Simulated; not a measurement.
# Which line is the isotropic one? ⁷Li in Li₂VSiO₅

Li₂VSiO₅ in the tetragonal space group P4/nmm. Each V ion has spin 1/2; the little of its spin density that sits at the other nuclei shifts their NMR lines. That density was computed with PBEsol (U = 3.25 eV on V), relaxed atoms and all moments parallel, and scaled down to the polarisation that a field gives above the ordering temperature, as S(S + 1)/(T − θ), with θ set to zero, which leaves the size of the shifts rough. The spread of the sidebands comes from the dipole fields of the ions. The spectra are drawn for 11.7 T (193.6 MHz) and 320 K, with lines of a set width; real ones are often much broader and then run together.

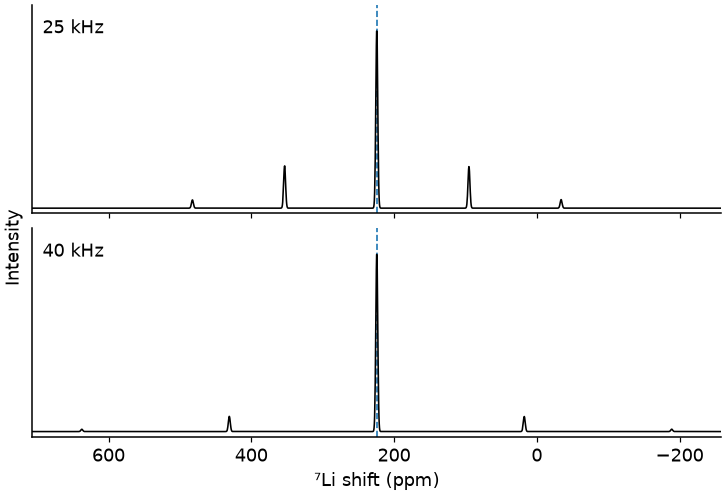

The isotropic line stands at 224 ppm (dashed) in both spectra. All others are sidebands, 129 ppm apart at 25 kHz and 207 ppm at 40 kHz, so they move when the rate changes and give themselves away. Orbital shifts and those from an anisotropic g aren't included. The moment is taken as spin alone, though V in this state can carry an orbital part. Quadrupolar couplings are left out too.

Measured cost: 22 s on 4 threads of Arm Neoverse V1, shared host (SCF and fields at the nuclei, PBEsol+U, spin-polarised, Li2VSiO5, 18 atoms, k-mesh 4×4×5, cutoff 420 eV).
